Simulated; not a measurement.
**Charge state +1 of V_Br in Na3BrO (Pm-3m)**

Wanted: the geometry of V_Br at charge +1 in Na3BrO (Pm-3m), and the states that it brings. We take a cell of 60 host atoms with 1 Br taken out.

Method: plane-wave PAW DFT, PBEsol and r2SCAN; relaxation and single points of a defect supercell at fixed charge in a uniform background.

## 1. The structure

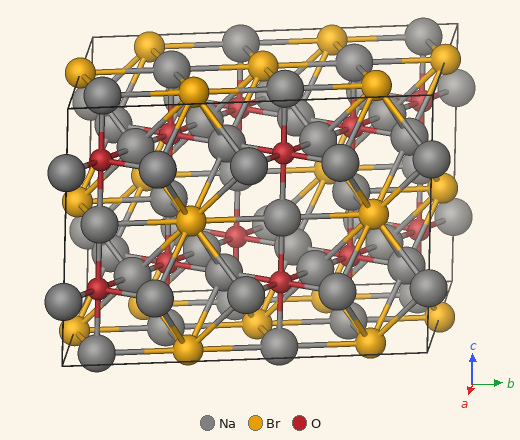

The starting structure, seen slightly off an axis (sodium grey, bromine orange, oxygen red). Some periodic images of atoms are drawn too.

The cell holds 59 atoms: 36 Na, 11 Br and 12 O. Cell: a = 10.156 Å, b = 12.847 Å, c = 9.084 Å, α = 90.0°, β = 90.0°, γ = 108.4°. It derives from Na3BrO (space group Pm-3m). Nearest the centre at fractional (0.667, 0.667, 0.500): Na51 at 3.21 Å, Na36 at 3.21 Å, Na52 at 3.21 Å, Na24 at 3.21 Å, Na47 at 3.21 Å, Na32 at 3.21 Å, Na33 at 3.21 Å, Na48 at 3.21 Å. The cell carries charge +1.

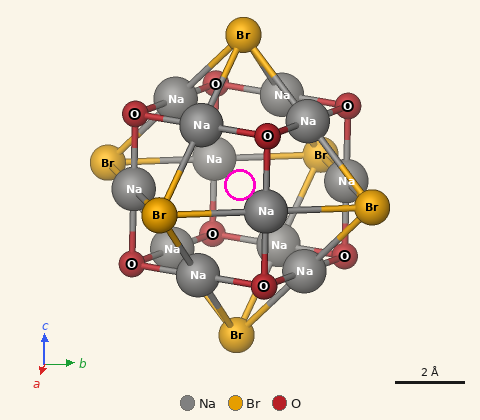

The atoms within 5 Å of the centre. A ring marks the centre wherever it is empty.

The host's dielectric constants go in as inputs: 3.26 for the electrons alone, 9.40 with the ions, from a response run on this crystal (DFPT, PBEsol) at that run's own cell.

The cell's shortest repeat is 9.1 Å.

## 2. Relaxation, PBEsol

Random displacements of about 0.05 Å break the site symmetry at the start, so that the relaxation can reach a distorted minimum if there is one. Forces are taken at one point at (¼, ¼, ¼). The cell holds 1 electron fewer than the neutral one, with a uniform background that keeps it neutral on the whole.

Input file qp1.relax/input.yaml:

```yaml
crystal:
  lattice:
    - [9.08406599, 4.54203299, 0.0]
    - [-9.08406599, 9.08406599, 0.0]
    - [0.0, 0.0, 9.08406599]
  atoms:
    - { symbol: Na, position: [0.16666667, 0.16666667, 0.25] }
    - { symbol: Na, position: [0.5, 0.0, 0.25] }
    - { symbol: Na, position: [0.83333333, 0.33333333, 0.25] }
    - { symbol: Na, position: [0.16666667, 0.41666667, 0.25] }
    - { symbol: Na, position: [0.5, 0.25, 0.25] }
    - { symbol: Na, position: [0.83333333, 0.08333333, 0.25] }
    - { symbol: Na, position: [0.0, 0.25, 0.0] }
    - { symbol: Na, position: [0.33333333, 0.08333333, 0.0] }
    - { symbol: Na, position: [0.66666667, 0.41666667, 0.0] }
    - { symbol: Br, position: [0.0, 0.0, 0.0] }
    - { symbol: Br, position: [0.33333333, 0.33333333, 0.0] }
    - { symbol: Br, position: [0.66666667, 0.16666667, 0.0] }
    - { symbol: O, position: [0.0, 0.25, 0.25] }
    - { symbol: O, position: [0.33333333, 0.08333333, 0.25] }
    - { symbol: O, position: [0.66666667, 0.41666667, 0.25] }
    - { symbol: Na, position: [0.16666667, 0.16666667, 0.75] }
    - { symbol: Na, position: [0.5, 0.0, 0.75] }
    - { symbol: Na, position: [0.83333333, 0.33333333, 0.75] }
    - { symbol: Na, position: [0.16666667, 0.41666667, 0.75] }
    - { symbol: Na, position: [0.5, 0.25, 0.75] }
    - { symbol: Na, position: [0.83333333, 0.08333333, 0.75] }
    - { symbol: Na, position: [0.0, 0.25, 0.5] }
    - { symbol: Na, position: [0.33333333, 0.08333333, 0.5] }
    - { symbol: Na, position: [0.66666667, 0.41666667, 0.5] }
    - { symbol: Br, position: [0.0, 0.0, 0.5] }
    - { symbol: Br, position: [0.33333333, 0.33333333, 0.5] }
    - { symbol: Br, position: [0.66666667, 0.16666667, 0.5] }
    - { symbol: O, position: [0.0, 0.25, 0.75] }
    - { symbol: O, position: [0.33333333, 0.08333333, 0.75] }
    - { symbol: O, position: [0.66666667, 0.41666667, 0.75] }
    - { symbol: Na, position: [0.16666667, 0.66666667, 0.25] }
    - { symbol: Na, position: [0.5, 0.5, 0.25] }
    - { symbol: Na, position: [0.83333333, 0.83333333, 0.25] }
    - { symbol: Na, position: [0.16666667, 0.91666667, 0.25] }
    - { symbol: Na, position: [0.5, 0.75, 0.25] }
    - { symbol: Na, position: [0.83333333, 0.58333333, 0.25] }
    - { symbol: Na, position: [0.0, 0.75, 0.0] }
    - { symbol: Na, position: [0.33333333, 0.58333333, 0.0] }
    - { symbol: Na, position: [0.66666667, 0.91666667, 0.0] }
    - { symbol: Br, position: [0.0, 0.5, 0.0] }
    - { symbol: Br, position: [0.33333333, 0.83333333, 0.0] }
    - { symbol: Br, position: [0.66666667, 0.66666667, 0.0] }
    - { symbol: O, position: [0.0, 0.75, 0.25] }
    - { symbol: O, position: [0.33333333, 0.58333333, 0.25] }
    - { symbol: O, position: [0.66666667, 0.91666667, 0.25] }
    - { symbol: Na, position: [0.16666667, 0.66666667, 0.75] }
    - { symbol: Na, position: [0.5, 0.5, 0.75] }
    - { symbol: Na, position: [0.83333333, 0.83333333, 0.75] }
    - { symbol: Na, position: [0.16666667, 0.91666667, 0.75] }
    - { symbol: Na, position: [0.5, 0.75, 0.75] }
    - { symbol: Na, position: [0.83333333, 0.58333333, 0.75] }
    - { symbol: Na, position: [0.0, 0.75, 0.5] }
    - { symbol: Na, position: [0.33333333, 0.58333333, 0.5] }
    - { symbol: Na, position: [0.66666667, 0.91666667, 0.5] }
    - { symbol: Br, position: [0.0, 0.5, 0.5] }
    - { symbol: Br, position: [0.33333333, 0.83333333, 0.5] }
    - { symbol: O, position: [0.0, 0.75, 0.75] }
    - { symbol: O, position: [0.33333333, 0.58333333, 0.75] }
    - { symbol: O, position: [0.66666667, 0.91666667, 0.75] }
  host:
    repeats: [1, 2, 2]
    atoms:
      - { symbol: Na, position: [0.16666667, 0.33333333, 0.5] }
      - { symbol: Na, position: [0.5, 0.0, 0.5] }
      # ... 13 more atoms of the perfect host
total_charge: 1
basis:
  ecutwfc: 420
  xc_grid: 2
hamiltonian:
  xc: pbesol
kpoints:
  mp_grid: { grid: [1, 1, 1], shift: [0.25, 0.25, 0.25] }
scf:
  occupations: { method: fixed }
  max_iter: 80
output:
  forces: true
  charged_corrections:
    epsilon: 3.26
    static_epsilon: 9.4
    defect_position: [0.666667, 0.666667, 0.5]
relax:
  f_tol: 0.02
  max_steps: 80
  random_displacement: { amplitude: 0.05, seed: 3852 }
checkpoint:
  write: "../qp1.relax.run"
  compress: false
  write_wavefunctions: true
  write_every: 100000
```

Command:

```bash
$ dft run input.yaml --threads 4 --pin off --max-ram 7536MiB --backend cpu --events-out ev --progress --plain --runs-dir out
```

Numbers of over 12 decimals in the logs are rounded to 6 here.

The program printed:

```text
[... repeated set-up lines and file paths are left out, and long positions are rounded to six places ...]
Engine: dft, aarch64-unknown-linux-gnu
Pseudopotentials: kind: paw
Pseudopotential: Na, paw, valence charge 9, recommended cutoff 420 eV (normal), Na.paw
Pseudopotential: Br, paw, valence charge 7, recommended cutoff 420 eV (normal), Br.paw
Pseudopotential: O, paw, valence charge 6, recommended cutoff 420 eV (normal), O.paw
Functional definition: PBEsol
  exchange = pbesol_x
  correlation = pbesol_c
Crystal: 59 atoms, lattice volume = 1124.429 Å³
Basis set: ecut = 420 eV, 22007 PW (Γ), exchange–correlation on 144×180×128 points (8 copies of the dense FFT grid, shifted against one another)
Bands: 295, of which v1, the nominal top of the filled ones, is band 236 counted from 1 (235 counted from 0)
Symmetry: 1 space group operations
k-points: 1
Non-local potential: Na, projectors of the file, l = 0: 3, l = 1: 2, l = 2: 1
Non-local potential: Br, projectors of the file, l = 0: 2, l = 1: 2, l = 2: 2
Non-local potential: O, projectors of the file, l = 0: 2, l = 1: 2, l = 2: 1
PAW form: soft (Blöchl's): semilocal exchange-correlation on the pseudo side does not see the compensation charge
PAW frozen core: Na, regenerated for the run's functional, and the local potential with it (the file was generated under x = pbe(κ = 0.804, μ = 0.219515), c = pbe(β = 0.066725))
PAW frozen core: Br, regenerated for the run's functional, and the local potential with it (the file was generated under x = pbe(κ = 0.804, μ = 0.219515), c = pbe(β = 0.066725))
PAW frozen core: O, regenerated for the run's functional, and the local potential with it (the file was generated under x = pbe(κ = 0.804, μ = 0.219515), c = pbe(β = 0.066725))
PAW one-centre angular grid: Na, 110 points (default); XC on 64 Gauss nodes
PAW one-centre angular grid: Br, 110 points (default); XC on 64 Gauss nodes
PAW one-centre angular grid: O, 110 points (default); XC on 64 Gauss nodes
Initial density: superposition of atomic densities (neutral atoms scaled as one to the charged cell's electrons: chi_scale 0, normalization atom), corrected by the library's trained network
Initial wavefunctions: pseudopotential atomic-orbital guess
Functional: x = pbesol(κ = 0.804, μ = 0.123457), c = pbesol(β = 0.046)
SCF iter   1: F=—  HF=-90016.008183 eV  |F-HF|=—  |Δ(HF+E_count)|=         —  Δρ=5.03e-3  dr2=5.43e-1  ethr=1.77e-3  ⟨swp⟩=5.0  Hψ=845  notcnv=0  defer=57
preconditioner: auto → Resta (q_TF=auto, 2.361 Å⁻¹)  ε∞=2.2  [insulator: Δε(μ)=1.671 eV  Ē_g=20.259 eV  n_scr=252 (ndim 8)  ℏωp=22.1 eV  f_vac=0.043  ε∞_Penn≈2.2]
SCF iter   2: F=—  HF=-90015.839813 eV  |F-HF|=—  |Δ(HF+E_count)|=   1.68e-1  Δρ=2.48e-3  dr2=1.48e-1  ethr=1.15e-4  ⟨swp⟩=2.0  Hψ=408  notcnv=0  defer=57
SCF iter   3: F=—  HF=-90015.814375 eV  |F-HF|=—  |Δ(HF+E_count)|=   2.54e-2  Δρ=2.24e-3  dr2=6.34e-2  ethr=3.14e-5  ⟨swp⟩=3.0  Hψ=331  notcnv=0  defer=57
SCF iter   4: F=—  HF=-90015.800719 eV  |F-HF|=—  |Δ(HF+E_count)|=   1.37e-2  Δρ=5.43e-4  dr2=6.10e-3  ethr=1.34e-5  ⟨swp⟩=2.0  Hψ=332  notcnv=0  defer=57
SCF iter   5: F=—  HF=-90015.799568 eV  |F-HF|=—  |Δ(HF+E_count)|=   1.15e-3  Δρ=2.51e-4  dr2=8.19e-4  ethr=1.29e-6  ⟨swp⟩=2.0  Hψ=353  notcnv=0  defer=57
SCF iter   6: F=—  HF=-90015.799664 eV  |F-HF|=—  |Δ(HF+E_count)|=   9.60e-5  Δρ=2.00e-4  dr2=5.07e-4  ethr=1.73e-7  ⟨swp⟩=2.0  Hψ=331  notcnv=0  defer=57
SCF iter   7: F=—  HF=-90015.799625 eV  |F-HF|=—  |Δ(HF+E_count)|=   3.93e-5  Δρ=5.01e-5  dr2=4.12e-5  ethr=1.07e-7  ⟨swp⟩=2.0  Hψ=313  notcnv=0  defer=57
SCF iter   8: F=—  HF=-90015.799635 eV  |F-HF|=—  |Δ(HF+E_count)|=   9.83e-6  Δρ=3.39e-5  dr2=1.42e-5  ethr=2.12e-9  ⟨swp⟩=5.0  Hψ=841  notcnv=0
SCF iter   9: F=-90015.799634 eV  HF=-90015.799634 eV  |F-HF|=2.54e-7  |Δ(HF+E_count)|=   1.26e-6  Δρ=8.23e-6  dr2=7.40e-7  ethr=2.12e-9  ⟨swp⟩=4.0  Hψ=661  notcnv=0
SCF 1 converged in 9 iterations: F = -90015.799634 eV  dr2 = 7.40e-7
  greatest PAW one-centre occupation: 0.999 electrons in one spin orbital (limit 2), on the Na atom at site 47 (counted from 0), in its partial waves of l = 0
relax step   1: F+E_penalty+E_count = -90015.79963378 eV  Δ(F+E_penalty+E_count) = +0.000e0 eV  max|allowed force component| = 7.418e-1 eV/Å  Δτ_max = 0.0000 Å  (9 SCF iters, dr2 threshold 1.00e-5 eV, accepted)
[... the SCF cycles and remarks between the steps are left out from here to the last step ...]
relax step   2: F+E_penalty+E_count = -90016.43131727 eV  Δ(F+E_penalty+E_count) = -6.317e-1 eV  max|allowed force component| = 2.872e-1 eV/Å  Δτ_max = 0.1950 Å  (7 SCF iters, dr2 threshold 3.44e-5 eV, accepted)
relax step   3: F+E_penalty+E_count = -90016.53407591 eV  Δ(F+E_penalty+E_count) = -1.028e-1 eV  max|allowed force component| = 1.515e-2 eV/Å  Δτ_max = 0.0541 Å  (7 SCF iters, dr2 threshold 5.16e-6 eV, accepted)
iter 1 solved again at ethr=4.59e-10 eV; its pass at ethr=3.10e-3 eV (dr2=2.17e-6 eV) is discarded
SCF iter   1: F=—  HF=-90016.536381 eV  |F-HF|=—  |Δ(HF+E_count)|=         —  Δρ=1.22e-5  dr2=2.18e-6  ethr=4.59e-10  ⟨swp⟩=1.0  Hψ=717  notcnv=0  defer=55
SCF iter   2: F=—  HF=-90016.534075 eV  |F-HF|=—  |Δ(HF+E_count)|=   2.31e-3  Δρ=9.29e-6  dr2=1.38e-6  ethr=4.59e-10  ⟨swp⟩=2.0  Hψ=476  notcnv=0  defer=55
SCF iter   3: F=—  HF=-90016.534076 eV  |F-HF|=—  |Δ(HF+E_count)|=   6.99e-7  Δρ=6.88e-6  dr2=8.61e-7  ethr=2.92e-10  ⟨swp⟩=2.0  Hψ=321  notcnv=0  defer=55
SCF iter   4: F=-90016.534077 eV  HF=-90016.534077 eV  |F-HF|=6.08e-8  |Δ(HF+E_count)|=   5.57e-7  Δρ=2.39e-6  dr2=6.18e-8  ethr=2.12e-11  ⟨swp⟩=3.0  Hψ=856  notcnv=0
SCF 4 converged in 4 iterations: F = -90016.534077 eV  dr2 = 6.18e-8
relax step   4: F+E_penalty+E_count = -90016.53407664 eV  Δ(F+E_penalty+E_count) = -7.330e-7 eV  max|allowed force component| = 1.516e-2 eV/Å  Δτ_max = 0.0000 Å  (4 SCF iters, accepted)
NSCF: frozen V_eff on 1 k-points
the band table was solved once a step of the walk had ended and its energy, with any forces and stress, was formed, with the checks that follow a solve (1256 applications of the Hamiltonian). They found nothing against the state; [...]
SCF converged after 4 iterations
Free energy (F): -90016.534077 eV
Harris-Foulkes:  -90016.534077 eV  (|F-HF|=6.08e-8)
Internal energy: -90016.534077 eV  (E = F + TS)
E sigma→0 (E₀):  -90016.534077 eV
Fermi energy:    3.317023 eV
--- Per-component energies (eV) ---
  E_band       = -7655.970173
  E_kinetic    = 7920.930588
  E_local      = -54763.853984  (includes V_loc(G=0)·N_el)
  E_nonlocal   = 5533.132150
  E_hartree    = 19837.053302
  E_xc         = -5151.097289
  E_vxc        = -4075.324790  (∫ρ·V_xc dr)
  E_paw        = -35173.956025  (= ΣΔE_a)
  E_vpaw       = -1944.992682  (= ΣTr[D̂ρ^β])
  E_aug_tail   = 0.028264  (compensation charges beyond the density's cutoff)
  E_ewald      = -28222.178487
  E_core_change = 3.407404  (= ΣΔE_core)
  E_smearing   = -0.000000  (= −TS)
  E_closure    = -0.000000  (closes the sum)
  E_deformation_potential = 11.165164  (in the stress; not in F)
  Σ components = -90016.534077   (vs F -90016.534077, Δ=0.00e0)
--- Forces (eV/Å), atoms counted from 1 ---
  atom   1  Na     0.00218270     0.00078783     0.00775808
  atom   2  Na    -0.00115984     0.00152866     0.00021422
  [... 21 atoms left out ...]
  atom  24  Na     0.00107076    -0.00409579    -0.00630112
  [... 7 atoms left out ...]
  atom  32  Na     0.00041546     0.00169924    -0.00313486
  atom  33  Na    -0.00266667     0.00333388    -0.00409881
  [... 1 atom left out ...]
  atom  35  Na     0.00770268    -0.00285442    -0.00445749
  atom  36  Na    -0.00599631     0.00495553    -0.00137388
  [... 10 atoms left out ...]
  atom  47  Na     0.00012139    -0.00246227     0.00884855
  atom  48  Na     0.00022300     0.00342909     0.00323718
  [... 2 atoms left out ...]
  atom  51  Na     0.00120135    -0.00094133     0.00822669
  atom  52  Na     0.00303249     0.00360918     0.00146926
  [... 1 atom left out ...]
  atom  54  Na    -0.00248792     0.00252090     0.00194159
  [... 5 atoms left out ...]
  max |Σ_I F_I| component: 1.84e-4 eV/Å
--- Charged-cell corrections in eV (Makov–Payne, q = +1.000 e, ε = 9.400) ---
  F (periodic)     = -90016.534077  (uncorrected; the corrections below are reported, never added to it)
  E_corr1          = +0.204511  (monopole, q²α_M/2εL)
  F Makov-Payne    = -90016.329565  (F + E_corr1; no measured alignment; for a localised charge, not one spread in a band: unchecked)
  no potential alignment in this run, which stands beside a crystal: run the host's input off dft write-host-input, and read the two finished runs by dft place-levels (neither reads a slab, a wire or a sheet, whose cell leaves a vacuum)
--- Band table (eV) ---
  k-point 0: bands = ["-46.6678", "-46.6624", "-46.6565", "-46.6537", [... 287 left out ...] "10.9417", "10.9903", "11.0536", "11.0678"]
--- Relaxed structure (4 steps of the walk, 4 accepted, 0 SCFs on fresh bases) ---
  F+E_penalty+E_count = -90016.53407664 eV   max|allowed force component| = 1.516e-2 eV/Å
  atoms:
    - { symbol: Na, position: [0.166689, 0.166497, 0.249237] }
    - { symbol: Na, position: [0.500163, 0.001109, 0.248834] }
    [... 21 atoms left out ...]
    - { symbol: Na, position: [0.667046, 0.407026, 0.498712] }
    [... 7 atoms left out ...]
    - { symbol: Na, position: [0.493875, 0.493363, 0.240169] }
    - { symbol: Na, position: [0.839162, 0.839002, 0.240262] }
    [... 1 atom left out ...]
    - { symbol: Na, position: [0.493363, 0.753230, 0.239660] }
    - { symbol: Na, position: [0.839895, 0.579506, 0.239242] }
    [... 10 atoms left out ...]
    - { symbol: Na, position: [0.493878, 0.493332, 0.756767] }
    - { symbol: Na, position: [0.839801, 0.839746, 0.757699] }
    [... 2 atoms left out ...]
    - { symbol: Na, position: [0.839623, 0.580123, 0.758006] }
    - { symbol: Na, position: [0.012656, 0.753295, 0.498907] }
    [... 1 atom left out ...]
    - { symbol: Na, position: [0.667252, 0.926356, 0.499038] }
    [... 5 atoms left out ...]
```

It took 60 s on 4 threads of Arm Neoverse V1, shared host; peak memory 2 GiB; 3.8 min of CPU time.

Relaxation path:

| step | energy less that of the first step (eV) | largest force component (eV/Å) |
| --- | --- | --- |
| 1 | 0.0000 | 0.7418 |
| 2 | -0.6317 | 0.2872 |
| 3 | -0.7344 | 0.0152 |
| 4 | -0.7344 | 0.0152 |

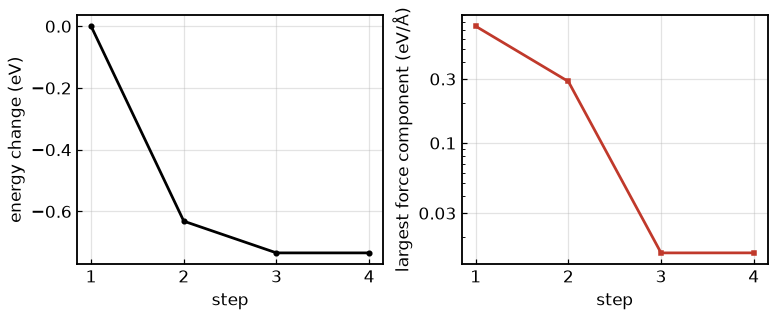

Energy and largest force along the relaxation.

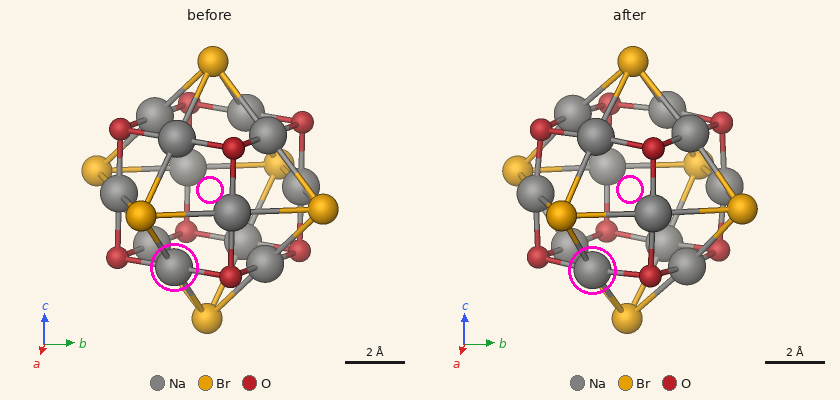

Before and after: the atoms that start within 5 Å of the centre. Na36, which moves most, is ringed if it is among them. A ring with no atom in it marks the empty centre.

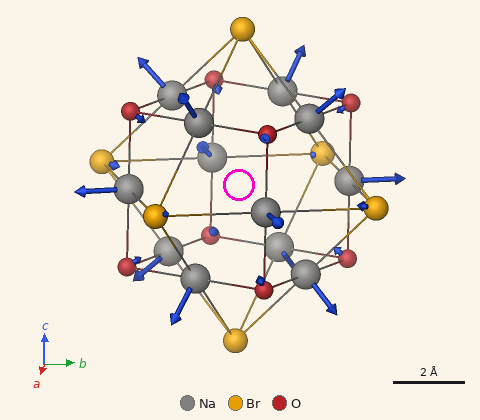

Displacements in the relaxation from the typed sites near the centre, exaggerated, the mean shift taken out; the longest in the cell stands for 0.13 Å. A ring marks the centre wherever it is empty.

The atoms that moved most (Å, from the sites as typed, ahead of the random displacement, the mean shift of all atoms taken out):

| atom | dx | dy | dz | length |
| --- | --- | --- | --- | --- |
| Na36 | 0.092 | -0.004 | -0.087 | 0.127 |
| Na54 | -0.085 | 0.092 | 0.002 | 0.126 |
| Na35 | -0.092 | 0.001 | -0.083 | 0.124 |
| Na24 | 0.088 | -0.084 | -0.001 | 0.122 |
| Na52 | 0.082 | 0.089 | 0.001 | 0.121 |
| Na48 | -0.002 | 0.089 | 0.081 | 0.120 |
| Na50 | -0.081 | 0.003 | 0.088 | 0.119 |
| Na53 | -0.086 | -0.082 | -0.001 | 0.119 |

The largest force component ends at 0.0152 eV/Å, within the tolerance of 0.02 eV/Å. The energy fell by 0.73 eV, counted from the randomly displaced start.

Neighbours of the ideal centre at the end:

| atom | distance (Å) |
| --- | --- |
| Na47 | 3.318 |
| Na50 | 3.322 |
| Na48 | 3.323 |
| Na51 | 3.324 |
| Na33 | 3.329 |
| Na53 | 3.330 |
| Na52 | 3.334 |
| Na54 | 3.334 |
| Na24 | 3.337 |
| Na32 | 3.337 |
| Na35 | 3.341 |
| Na36 | 3.348 |

(Part 1 of 2 ends here.)

[Logs are printed without paths, hosts, clocks, repeated set-up lines and the standing remarks that a program may print on its own settings, such as how far it seeks lower states.]

[Hosts, paths, dates, database ids (printed as entryN), source tags and the programs' standing remarks are cut or masked in the printed files.]

[A defect's name tells the site on which it was built; relaxed atoms can leave that site.]

[For some hosts the program warned that the k-mesh of the response run may be too coarse for force constants and the static dielectric constant; such warnings are not shown here.]
